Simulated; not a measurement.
# C₂H₈SeSi: single points with varied inputs, part 2 of 2

Gaussian basis; the settings change from run to run. Earlier steps stand in the parts before.

## (9) CAM-B3LYP/cc-pVDZ

This run has D4 dispersion.

The input, in.yaml:

```yaml
crystal:
  periodic: [false, false, false]
  atoms:
    - {symbol: C, position_ang: [-0.285759, 2.031488, 0.693957]}
    - {symbol: C, position_ang: [-0.268326, 0.532040, 0.494414]}
    - {symbol: Se, position_ang: [0.712202, 0.092162, -1.158628]}
    - {symbol: Si, position_ang: [0.492049, -2.157111, -1.007630]}
    - {symbol: H, position_ang: [0.726353, 2.431768, 0.781374]}
    - {symbol: H, position_ang: [-0.828122, 2.282172, 1.609741]}
    - {symbol: H, position_ang: [-0.779009, 2.536982, -0.138828]}
    - {symbol: H, position_ang: [-1.277912, 0.131953, 0.397154]}
    - {symbol: H, position_ang: [0.232243, 0.026895, 1.320929]}
    - {symbol: H, position_ang: [1.182409, -2.731539, -2.188558]}
    - {symbol: H, position_ang: [1.111084, -2.673191, 0.242639]}
    - {symbol: H, position_ang: [-0.940213, -2.558720, -1.012864]}
basis:
  gaussian: {orbitals: cc-pVDZ}
hamiltonian: {xc: {name: CAM-B3LYP}, dispersion: d4}
```

On the command line:

```
$ dft run in.yaml --threads 4 --pin off --events-out ev --progress --plain --max-ram 10444MiB
```

The program printed:

```text
Functional definition: CAM-B3LYP
  name "CAM-B3LYP"
  cite "Yanai, Tew & Handy, Chem. Phys. Lett. 393, 51 (2004) doi:10.1016/j.cplett.2004.06.011"
  cite "Iikura, Tsuneda, Yanai & Hirao, J. Chem. Phys. 115, 3540 (2001) doi:10.1063/1.1383587"
  cite "Becke, Phys. Rev. A 38, 3098 (1988) doi:10.1103/PhysRevA.38.3098"
  cite "Lee, Yang & Parr, Phys. Rev. B 37, 785 (1988) doi:10.1103/PhysRevB.37.785"
  cite "Vosko, Wilk & Nusair, Can. J. Phys. 58, 1200 (1980) doi:10.1139/p80-159"
  parameter alpha = 0.19
  parameter beta = 0.46
  parameter omega = 0.33/bohr
  parameter ac = 0.81
  # Exact exchange under (alpha + beta erf(omega r))/r, Becke's under what is left of 1/r.
  exchange = (1 - alpha - beta)*b88_x + beta*b88_x_sr(omega) + alpha*exact_x + beta*exact_x_lr(omega)
  correlation = (1 - ac)*vwn5_c + ac*lyp_c
1113 factors; integrals over basis functions are off by at most 1.1e-3 eV
403 factors; integrals over basis functions are off by at most 1.0e-5 eV
mean field evaluation 1: about -75430.2631 eV, gradient 3.5e1 eV
mean field evaluation 2: about -75430.4444 eV, gradient 3.3e1 eV
mean field evaluation 4: about -75433.2226 eV, gradient 1.3e0 eV
mean field evaluation 8: about -75433.3329 eV, gradient 3.8e-2 eV
mean field -75433.33288946 eV, -2772.1238531383 hartree, gradient 8.3e-5 eV, S^2 0.000000; 0 other end points of the search recorded, 0 dependent functions left out
reference -75433.33302297 eV, -2772.1238580447 hartree; 34, 34 occupied and 79, 79 virtual orbitals, 1113 factors
Total energy: -75433.55939317 eV, -2772.1321769961 hartree
```

It took 1.8 s on 4 threads of Arm Neoverse V1, shared host; peak memory 0.31 GiB.

## (10) HSE06/cc-pVTZ-DK

This run has density fitting with def2-universal-jkfit.

in.yaml: that of step 9 with these lines changed.

```diff
@@ -16,3 +16,4 @@
 basis:
-  gaussian: {orbitals: cc-pVDZ}
-hamiltonian: {xc: {name: CAM-B3LYP}, dispersion: d4}
+  gaussian: {orbitals: cc-pVTZ-DK, fitting: {mean_field: def2-universal-jkfit}}
+hamiltonian: {xc: {name: HSE06}}
+output: {forces: true}
```

Same command.

The program printed:

```text
Functional definition: HSE06
  name "HSE06"
  cite "Heyd, Scuseria & Ernzerhof, J. Chem. Phys. 118, 8207 (2003) doi:10.1063/1.1564060"
  cite "Krukau, Vydrov, Izmaylov & Scuseria, J. Chem. Phys. 125, 224106 (2006) doi:10.1063/1.2404663"
  cite "Heyd & Scuseria, J. Chem. Phys. 120, 7274 (2004) doi:10.1063/1.1668634"
  cite "Ernzerhof & Perdew, J. Chem. Phys. 109, 3313 (1998) doi:10.1063/1.476928"
  cite "Perdew, Burke & Ernzerhof, Phys. Rev. Lett. 77, 3865 (1996) doi:10.1103/PhysRevLett.77.3865"
  parent pbe
  parameter a = 0.25
  parameter omega = 0.11/bohr
  # The whole range is PBE's own exchange, as in plane waves. The composition of these papers is wPBEh.
  exchange = pbe_x - a*pbe_x_sr(omega) + a*exact_x_sr(omega)
  correlation = pbe_c
688 factors; integrals over basis functions are off by at most 1.1e0 eV
688 factors; integrals over basis functions are off by at most 1.8e-7 eV
mean field evaluation 1: about -76200.8419 eV, gradient 5.5e1 eV
mean field evaluation 2: about -76193.0485 eV, gradient 7.4e1 eV
mean field evaluation 4: about -76207.8577 eV, gradient 4.5e0 eV
mean field evaluation 8: about -76207.9039 eV, gradient 3.2e-2 eV
mean field -76207.90394344 eV, -2800.5888143489 hartree, gradient 3.1e-5 eV, S^2 0.000000; 0 other end points of the search recorded, 0 dependent functions left out
the calculation of the forces begins
reference -76207.90398690 eV, -2800.5888159460 hartree; 34, 34 occupied and 215, 215 virtual orbitals, 688 factors
Total energy: -76207.90398690 eV, -2800.5888159460 hartree
Relativity: scalar
Atom 0 at    -0.285759     2.031488     0.693957 Å, force     0.009674     0.021146    -0.014843 eV/Å
Atom 1 at    -0.268326     0.532040     0.494414 Å, force    -0.040872    -0.016843     0.065475 eV/Å
Atom 2 at     0.712202     0.092162    -1.158628 Å, force     0.022943     0.053764    -0.032393 eV/Å
Atom 3 at     0.492049    -2.157111    -1.007630 Å, force    -0.003448    -0.013215     0.004389 eV/Å
Atom 4 at     0.726353     2.431768     0.781374 Å, force    -0.019700    -0.002817     0.001425 eV/Å
Atom 5 at    -0.828122     2.282172     1.609741 Å, force     0.007993    -0.001477    -0.014247 eV/Å
Atom 6 at    -0.779009     2.536982    -0.138828 Å, force     0.007818    -0.005474     0.018541 eV/Å
Atom 7 at    -1.277912     0.131953     0.397154 Å, force     0.024522     0.008694    -0.002389 eV/Å
Atom 8 at     0.232243     0.026895     1.320929 Å, force    -0.007557     0.011109    -0.022646 eV/Å
Atom 9 at     1.182409    -2.731539    -2.188558 Å, force     0.020686    -0.016420    -0.035456 eV/Å
Atom 10 at     1.111084    -2.673191     0.242639 Å, force     0.019881    -0.021257     0.034991 eV/Å
Atom 11 at    -0.940213    -2.558720    -1.012864 Å, force    -0.041940    -0.017210    -0.002845 eV/Å
Dipole moment:    -0.159971     0.042346     0.267556 e Å
```

Wall time 4.3 s (4 threads of Arm Neoverse V1, shared host); peak memory 0.76 GiB.

Largest force 0.079 eV/Å, dipole 1.51 D.

## (11) All runs side by side

```csv
level,charge,multiplicity,geometry,functions,energy (eV),time
CAM-B3LYP/def2-TZVPD,0,3,relaxed,246,-75431.116,23 s
BLYP/def2-TZVPP,0,1,"shaken, point charge",264,-75431.744,2.4 s
wB97X/aug-cc-pVTZ,0,1,relaxed,385,-75434.916,19 s
r2SCANh/ANO-RCC-VTZP,0,3,relaxed,249,-76214.793,33 s
wB97X/aug-pcseg-2,0,1,shaken,385,-75418.584,90 s
wPBEh/aug-pcseg-2,0,1,relaxed,385,-75421.122,11 s
rPW86-PBE/cc-pVTZ-DK,0,1,relaxed,249,-76261.490,6 s
CAM-B3LYP/cc-pVDZ,0,1,relaxed,113,-75433.559,1.8 s
HSE06/cc-pVTZ-DK,0,1,relaxed,249,-76207.904,4.3 s
```

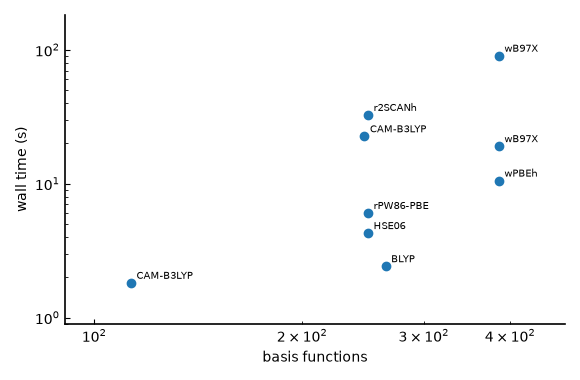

Wall time against the number of basis functions (shared host).

## (12) Outcome

This closing draws on all 2 parts.

| quantity | value |
| --- | --- |
| runs | 9 |
| quickest | CAM-B3LYP/cc-pVDZ, 1.8 s |
| slowest | wB97X/aug-pcseg-2, 90 s |
| spread of total energies, same state and geometry | 840.4 eV |
| dipole, same state and geometry | 1.51 to 1.56 D |

**Reading.** Run time spans a factor of 50, from CAM-B3LYP/cc-pVDZ to wB97X/aug-pcseg-2. The jobs differ in tasks and options as well as level. The totals spread over 840 eV; they can't be compared across methods or bases. Some of these runs are scalar-relativistic and others not, which shifts the totals of all-electron atoms past neon by eV; core potentials, where a basis has them, take the core out of the total altogether. At the PBE0-D4/def2-TZVP geometry and in the same state, runs without warnings or point charges leave forces up to 0.11 eV/Å (wPBEh/aug-pcseg-2).
